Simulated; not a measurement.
**MgO (Fm-3m):V_O-V_Mg, thermodynamic levels from a 54-atom cell**

Wanted: the transition levels of a complex in MgO (Fm-3m), from a cell of 54 host atoms with 1 O and 1 Mg taken out.

Method: place-levels on r2SCAN runs: charge-transition levels and formation energies with image-charge correction and potential alignment at the atomic sites; PAW set soft_1.

**What experiment says.**

For MgO, rocksalt (bulk crystal), “Electronic structure of alkaline earth and post-transition metal oxides” (2009, arxiv:0908.1581) quotes earlier work: band gap (literature experimental gap) 7.83 eV [Literature value based on experiment; other listed experimental values range from 7.7 to …].

This is a report of a sequence of runs, with most program output left out.

### 1. The starting structure

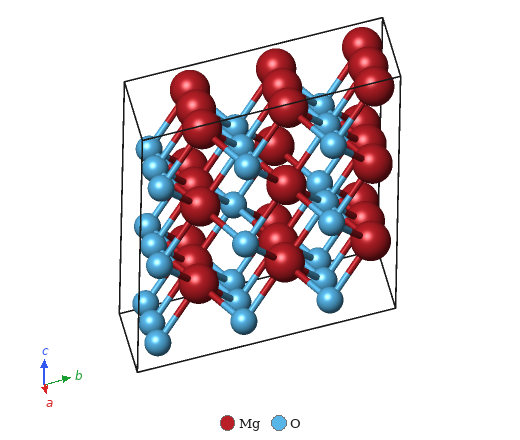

Start, viewed slightly off an axis; magnesium red, oxygen blue.

The cell holds 52 atoms: 26 Mg and 26 O. Cell: a = 8.925 Å, b = 8.925 Å, c = 8.925 Å, α = 60.0°, β = 60.0°, γ = 60.0°. It derives from MgO (space group Fm-3m). Nearest the centre at fractional (0.417, 0.583, 0.583): Mg28 at 2.35 Å, Mg32 at 2.35 Å, O12 at 2.35 Å, Mg45 at 2.35 Å, Mg49 at 2.35 Å, O29 at 2.35 Å, O16 at 2.35 Å, O33 at 2.35 Å.

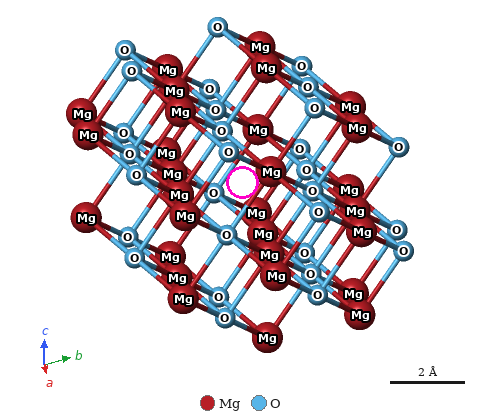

The atoms within 5 Å of the centre. A ring marks the centre wherever it is empty.

The host's dielectric constants go in as inputs: 3.24 for the electrons alone, 10.37 with the ions, from a response run on this crystal (DFPT, PBEsol) at that run's own cell.

The cell's shortest repeat is 8.9 Å.

### 2. Charge states

Levels follow from differences of total energies between charge states, each relaxed by itself.

Each atom starts 0.05 Å or so off its site in a random direction: a symmetric start keeps its symmetry, and would miss off-centre moves and Jahn–Teller distortions. Forces are taken at one point at (¼, ¼, ¼). The cell holds 1 electron more than the neutral one, with a uniform background that keeps it neutral on the whole. The electron count is odd, so at least one spin is unpaired; this run locks the moment at 1 μB.

The sampling was tested on the host first: at the k-points planned (1x1x1 shifted 0.25 0.25 0.25) its energy lies 0.020 eV an atom from the dense-mesh value, under the bound of 0.02 eV set for this test; that bounds the host's error, not the defect's.

One state's input; the others differ in charge, spin, start and seed, and in occupations where the table says so.

qm1_M1.relax/input.yaml

```yaml
crystal:
  lattice:
    - [0.0, 6.31124291, 6.31124291]
    - [6.31124291, 0.0, 6.31124291]
    - [6.31124291, 6.31124291, 0.0]
  atoms:
    - { symbol: Mg, position: [0.0, 0.0, 0.0] }
    - { symbol: O, position: [0.16666667, 0.16666667, 0.16666667] }
[... 7 atom lines left out ...]
    - { symbol: O, position: [0.16666667, 0.5, 0.5] }
[... 1 atom line left out ...]
    - { symbol: O, position: [0.16666667, 0.5, 0.83333333] }
[... 3 atom lines left out ...]
    - { symbol: O, position: [0.16666667, 0.83333333, 0.5] }
    - { symbol: Mg, position: [0.0, 0.66666667, 0.66666667] }
    - { symbol: O, position: [0.16666667, 0.83333333, 0.83333333] }
[... 2 atom lines left out ...]
    - { symbol: Mg, position: [0.33333333, 0.0, 0.33333333] }
    - { symbol: O, position: [0.5, 0.16666667, 0.5] }
[... 1 atom line left out ...]
    - { symbol: O, position: [0.5, 0.16666667, 0.83333333] }
    - { symbol: Mg, position: [0.33333333, 0.33333333, 0.0] }
    - { symbol: O, position: [0.5, 0.5, 0.16666667] }
[... 1 atom line left out ...]
    - { symbol: Mg, position: [0.33333333, 0.33333333, 0.66666667] }
    - { symbol: O, position: [0.5, 0.5, 0.83333333] }
[... 1 atom line left out ...]
    - { symbol: O, position: [0.5, 0.83333333, 0.16666667] }
    - { symbol: Mg, position: [0.33333333, 0.66666667, 0.33333333] }
    - { symbol: O, position: [0.5, 0.83333333, 0.5] }
[... 9 atom lines left out ...]
    - { symbol: Mg, position: [0.66666667, 0.33333333, 0.33333333] }
    - { symbol: O, position: [0.83333333, 0.5, 0.5] }
    - { symbol: Mg, position: [0.66666667, 0.33333333, 0.66666667] }
[... 3 atom lines left out ...]
    - { symbol: Mg, position: [0.66666667, 0.66666667, 0.33333333] }
[... 1 atom line left out ...]
    - { symbol: Mg, position: [0.66666667, 0.66666667, 0.66666667] }
    - { symbol: O, position: [0.83333333, 0.83333333, 0.83333333] }
  host:
    repeats: [3, 3, 3]
    atoms:
      - { symbol: Mg, position: [0.0, 0.0, 0.0] }
      - { symbol: O, position: [0.5, 0.5, 0.5] }
total_charge: -1
basis:
  ecutwfc: 500
  xc_grid: 2
hamiltonian:
  xc: r2scan
  pseudopotentials: { kind: paw, paw: { folder: soft_1 } }
kpoints:
  mp_grid: { grid: [1, 1, 1], shift: [0.25, 0.25, 0.25] }
magnetization:
  spin_polarized: true
  initial_magnetization: 1
  spin_locking: { lock_magnetization: hard }
scf:
  occupations: { method: fixed }
  max_iter: 80
output:
  forces: true
  charged_corrections:
    epsilon: 3.24
    static_epsilon: 10.37
    defect_position: [0.416667, 0.583333, 0.583333]
relax:
  f_tol: 0.02
  max_steps: 80
  random_displacement: { amplitude: 0.05, seed: 9586 }
checkpoint:
  write: "../qm1_M1.relax.run"
  compress: false
  write_wavefunctions: true
  write_every: 100000
```

Launch:

```
dft run input.yaml --threads 4 --pin off --max-ram 7536MiB --backend cpu --events-out ev --progress --plain --runs-dir out
```

The relaxed structure is kept and the sampling changed to a 2×2×2 shifted mesh.

The run of this state that the levels use, under r2SCAN:

qm1_M1.point/input.yaml

```yaml
crystal:
  checkpoint: "../qm1_M1.relax.run"
  host: checkpoint
total_charge: -1
basis:
  ecutwfc: 500
  xc_grid: 2
hamiltonian:
  xc: r2scan
  pseudopotentials: { kind: paw, paw: { folder: soft_1 } }
kpoints:
  mp_grid: { grid: [2, 2, 2], shift: [0.5, 0.5, 0.5] }
magnetization:
  spin_polarized: true
  initial_magnetization: 1
  spin_locking: { lock_magnetization: hard }
scf:
  occupations: { method: fermi_dirac, width: 0.01 }
  max_iter: 80
output:
  forces: true
  eigenvalues: true
  charged_corrections:
    epsilon: 3.24
    static_epsilon: 10.37
    defect_position: [0.416667, 0.583333, 0.583333]
  eigenstates: { localisation: true }
  populations: true
  efg: {}
checkpoint:
  read: "../qm1_M1.relax.run"
  write: "../qm1_M1.point.run"
  compress: false
  write_wavefunctions: false
  write_every: 100000
```

Relaxations under r2SCAN at one point at (¼, ¼, ¼); times on 4 threads of Arm Neoverse V1, shared host:

```csv
charge,moment (μB),occupations,outcome,steps,largest displacement against the far atoms (Å),time
−1,1,fixed,converged,5,0.13,2.5 min
0,0,fixed,converged,5,0.19,67 s
0,2,fixed,converged,8,0.13,6.1 min
+1,1,fixed,converged,8,0.19,7.1 min
```

Single points under r2SCAN at a 2×2×2 shifted mesh; times on 4 threads of Arm Neoverse V1, shared host:

| charge | moment (μB) | occupations | outcome | time |
| --- | --- | --- | --- | --- |
| −1 | 1 | fermi-dirac | converged | 2.5 min |
| 0 | 0 | fermi-dirac | converged | 60 s |
| 0 | 2 | fermi-dirac | converged | 3.5 min |
| +1 | 1 | fermi-dirac | converged | 5 min |

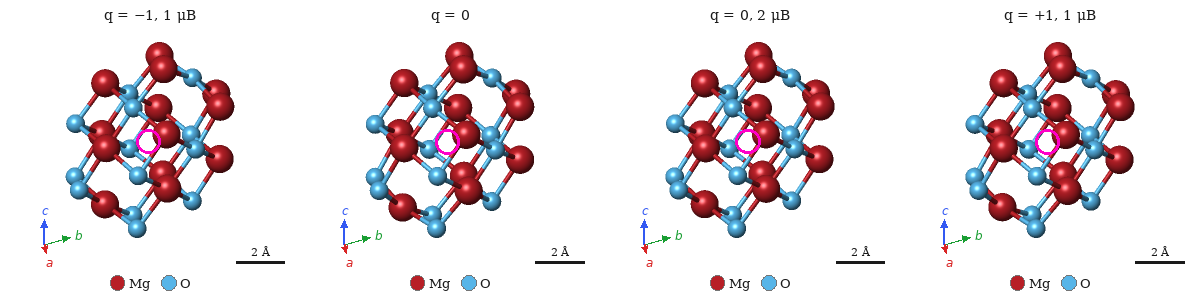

The structures near the centre after relaxation with r2SCAN, by charge. A ring marks the centre wherever it is empty.

Distances (Å) from the ideal centre to the nearest atoms after relaxation with r2SCAN:

```csv
charge,moment (μB),1.,2.,3.,4.,5.,6.
−1,1,Mg 2.40,Mg 2.41,Mg 2.41,Mg 2.41,O 2.45,O 2.46
0,0,O 2.45,O 2.45,O 2.46,O 2.46,Mg 2.50,Mg 2.50
0,2,Mg 2.40,Mg 2.40,Mg 2.41,Mg 2.41,O 2.44,O 2.45
+1,1,O 2.45,O 2.45,O 2.46,O 2.46,Mg 2.49,Mg 2.50
```

### 3. place-levels, r2SCAN

A charged cell interacts with its images and the background, and its potential has another zero than the host's. place-levels removes the first by a point-charge model, screened by the static dielectric constant since the ions have relaxed around the charge, and the second by comparing potentials at atoms far from the defect.

The host is a run of the defect-free crystal in the same cutoffs, grids and k-points, so that basis and sampling errors cancel in part in the differences. The host is run in a cell of 2 atoms on a matching mesh. Its band edges are searched through the zone by a band path, so the gap is smaller than, or equal to, that on the mesh. Chemical potentials are energies per atom of O (O2 molecule) and Mg (hcp), run with the same functional and cutoff.

levels.point.yaml

```yaml
host:
  run: host.point.run
states: [qm1_M1.point.run, q0.point.run, q0_M2.point.run, qp1_M1.point.run]
geometry_from:
  qm1_M1.point.run: qm1_M1.relax.run
  q0.point.run: q0.relax.run
  q0_M2.point.run: q0_M2.relax.run
  qp1_M1.point.run: qp1_M1.relax.run
chemical_potentials:
  O:
    energy: -565.989614
    dataset: <sha256 of the dataset>
  Mg:
    energy: -1926.407918
    dataset: "<sha256 of the dataset>"
epsilon: 3.24
static_epsilon: 10.37
vertical:
  - { from: qm1_M1.point.run, to: qm1_M1.point_neutral.run }
  - { from: qp1_M1.point.run, to: qp1_M1.point_neutral.run }
```

Launch:

```
dft place-levels levels.point.yaml -- --threads 4 --pin off --max-ram 7536MiB
```

It took 0.41 s on 4 threads of Arm Neoverse V1, shared host.

Levels between the charges placed, in eV above the valence top:

|  | gap (eV) | (+1/0) | (0/−1) |
| --- | --- | --- | --- |
| r2SCAN | 5.68 | 0.00 | 3.03 |

Corrections by state:

```csv
charge,moment (μB),image terms and alignment (eV),band filling (eV),ε used,"over the lowest of its charge, as the program ranks them, band filling apart (eV)"
+1,1.0,-0.323,-0.029,10.37,0.000
0,0.0,0.000,-,-,0.000
−1,1.0,0.749,-,10.37,0.000
0,2.0,0.000,-,-,2.660
```

The charged structures listed were also run neutral, and place-levels reads from each pair, by the potential or the spins, how wide the charge is by which they differ; that can be the carrier of either run.

```
charge  rms radius (Å)  spread where it is widest against the cell (Å)  wide from (Å)  reading
    +1             2.6                                            1.68           1.26     wide
    −1             1.0                                            0.58           1.26   narrow
```

The neutral runs of these pairs need not share the spin of the lowest neutral state, and very wide values only mean spread over the cell.

From the program's caveats on the states, each cut to its opening words:

- charge +1 (1 μB): it parts from the run at its places by a charge that spreads by about 1.7 Å along one vector (1.3 Å or more is wide), by its potential at epsilon 3.24, taken [...]
- charge +1 (1 μB): a band-filling correction moves a carrier to the host's band edge, which changes its energy by -0.029 eV
- charge +1 (1 μB), 0, −1 (1 μB), 0 (2 μB): its alignment with the host at atomic sites is doubtful: the cell is too small to show whether the defect's potential has decayed: take a larger one
- charge +1 (1 μB): the far atoms show a dipole or second moment of the defect's charge, for which the correction takes or leaves out 2.564 eV: further moments aren't read, and [...]
- charge +1 (1 μB), −1 (1 μB), 0 (2 μB): flagged: stability check not made
- charge 0: the far atoms show a dipole or second moment of the defect's charge, for which the correction takes or leaves out 5.402 eV: further moments aren't read, and [...]
- charge −1 (1 μB): the far atoms show a dipole or second moment of the defect's charge, for which the correction takes or leaves out 2.86 eV: further moments aren't read, and the [...]
- charge 0 (2 μB): the far atoms show a dipole or second moment of the defect's charge, for which the correction takes or leaves out 1.203 eV: further moments aren't read, and [...]
- charge 0 (2 μB): its moments are held at its close (magnetization.spin_locking), by a field of 1.217 eV a Bohr magneton, and its energy and levels are of the state that this [...]

The host's formation energy from the elements is -2.963 eV per atom; it sets how far the chemical potentials can move.

Limit set by the element alone; other compounds of these elements are not counted. Chemical potentials from the elements' reference states: Mg 0.00 eV, O -5.93 eV. Formation energies (Mg-rich), with the Fermi level at the valence top and at the conduction bottom (gap 5.68 eV):

| charge | at valence top (eV) | at conduction bottom (eV) | correction included (eV) |
| --- | --- | --- | --- |
| +1 | 4.21 | 9.88 | -0.35 |
| 0 | 4.21 | 4.21 | 0.00 |
| −1 | 7.23 | 1.55 | 0.75 |

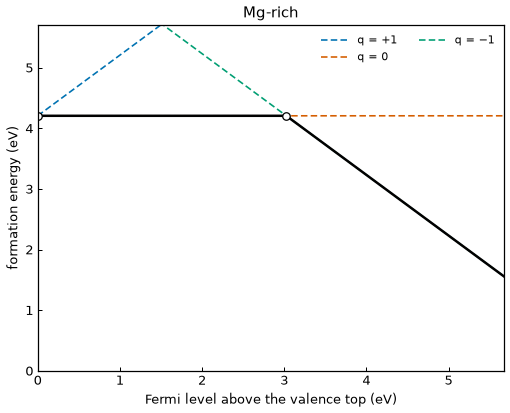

Formation energy against Fermi level; the thick line follows the lowest charge state and circles mark the transition levels.

Limit set by the element alone; other compounds of these elements are not counted. Chemical potentials from the elements' reference states: O 0.00 eV, Mg -5.93 eV. Formation energy by charge state (O-rich; gap 5.68 eV):

| charge | at valence top (eV) | at conduction bottom (eV) | correction included (eV) |
| --- | --- | --- | --- |
| +1 | 4.21 | 9.88 | -0.35 |
| 0 | 4.21 | 4.21 | 0.00 |
| −1 | 7.23 | 1.55 | 0.75 |

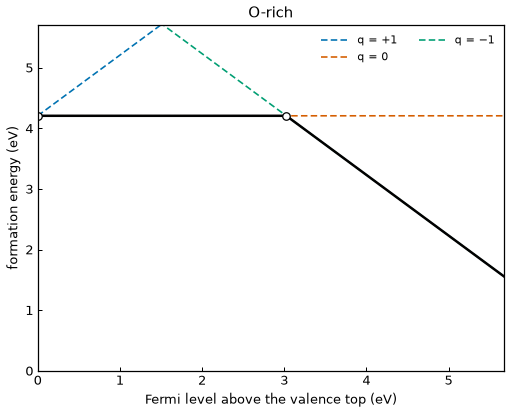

Formation energy against Fermi level; the thick line follows the lowest charge state and circles mark the transition levels.

Charge transition levels, in eV, zero at the valence-band top of the host:

|  | conduction bottom | valence top |
| --- | --- | --- |
| V_O-V_Mg | 5.68 | 0.00 |

|  | level | energy (eV) |
| --- | --- | --- |
| V_O-V_Mg | (+1/0) | 0.00 |
| V_O-V_Mg | (0/−1) | 3.03 |

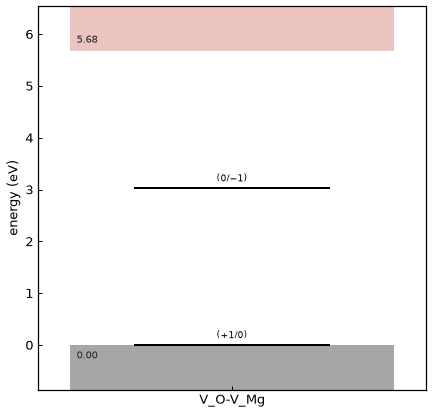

Charge transition levels. Shaded: valence and conduction bands.

### 4. Effect of the sampling

The relaxations' own energies give the levels at their sampling, for comparison.

levels.relax_mesh.yaml

```yaml
host:
  run: host.relax.run
states: [qm1_M1.relax.run, q0.relax.run, q0_M2.relax.run, qp1_M1.relax.run]
chemical_potentials:
  O:
    energy: -565.989614
    dataset: <sha256 of the dataset>
  Mg:
    energy: -1926.407918
    dataset: "<sha256 of the dataset>"
```

Launch:

```
dft place-levels levels.relax_mesh.yaml -- --threads 4 --pin off --max-ram 7536MiB
```

It took 0.15 s on 4 threads.

Levels between neighbouring charges, in eV above the valence top:

```csv
,gap (eV),(+1/0),(0/−1)
"one point at (¼, ¼, ¼)",5.66,0.00,2.84
a 2×2×2 shifted mesh,5.68,0.00,3.03
```

Going from one point at (¼, ¼, ¼) to a 2×2×2 shifted mesh moves the levels that carry no band-filling term by up to 0.19 eV and formation energies against the elements by up to 0.28 eV; band-filling terms, which differ between samplings, are in these energies.

### 5. Summary of results

| Item | Value |
| --- | --- |
| gap of the host | 5.68 eV (r2SCAN) |
| level (plus 1/0) | 0.00 eV above the valence top (-0.03 eV above the valence top without the band-filling term) |
| level (0/minus 1) | 3.03 eV above the valence top |
| lowest of the charges placed, just above the valence top (0.02 eV) | 0 |
| lowest of the charges placed, just below the conduction bottom (0.02 eV) | −1 |
| lowest formation energy at mid-gap of the charges run, Mg-rich | 4.21 eV |
| lowest formation energy at mid-gap of the charges run, O-rich | 4.21 eV |

What this shows: Of the charges placed (−1, 0 and +1), the lowest changes at 3.03 eV (0/−1) above the valence top, in a gap of 5.68 eV. Charges below −1 were not placed, so these runs say nothing of levels that involve them. States placed: +1 at 1 μB; 0 at 0 μB and 2 μB; −1 at 1 μB. Other spin states or structures, where not listed, weren't placed. The program finds carriers beyond a band edge of the host and adds a band-filling term at charge +1 (-0.03 eV); steps to such a charge show no bound level, and a defect level inside a band would be read the same way. Going from one point at (¼, ¼, ¼) to a 2×2×2 shifted mesh moves the levels that carry no band-filling term by up to 0.19 eV and formation energies against the elements by up to 0.28 eV; band-filling terms, which differ between samplings, are in these energies. The program doubts the alignment of potentials for at least one state, a sign that the cell is small. Keep in mind: the images are only 8.9 Å apart; r2SCAN makes the gap too small and tends to spread out bound carriers; where a gas molecule sets a chemical potential or the host's formation energy, its binding is uncorrected; force components of up to 0.20 eV/Å remain in a run at the final settings.

Calculation against experiment:

| quantity | measured | r2SCAN |
| --- | --- | --- |
| band gap (least gap of the host) (eV) | 7.83 | 5.68 (-2.15 eV) |

Measured values from arxiv:0908.1581 (2009).

How well it matches: The band gap is off by -2.15 eV: a clear miss. Local and semilocal functionals usually give gaps below the measured ones. Zero-point and thermal motion shift the measured gap.

[Logs are printed without paths, hosts, clocks, repeated set-up lines and the standing remarks that a program may print on its own settings, such as how far it seeks lower states.]

[Hosts, paths, dates, database ids (printed as entryN), source tags and the programs' standing remarks are cut or masked in the printed files.]

[Where a table of states has a column of steps, it counts the stored structures, which are thinned; the runs took as many ionic steps or more.]

[A defect's name tells the site on which it was built; relaxed atoms can leave that site.]

[For some hosts the program warned that the k-mesh of the response run may be too coarse for force constants and the static dielectric constant; such warnings are not shown here.]
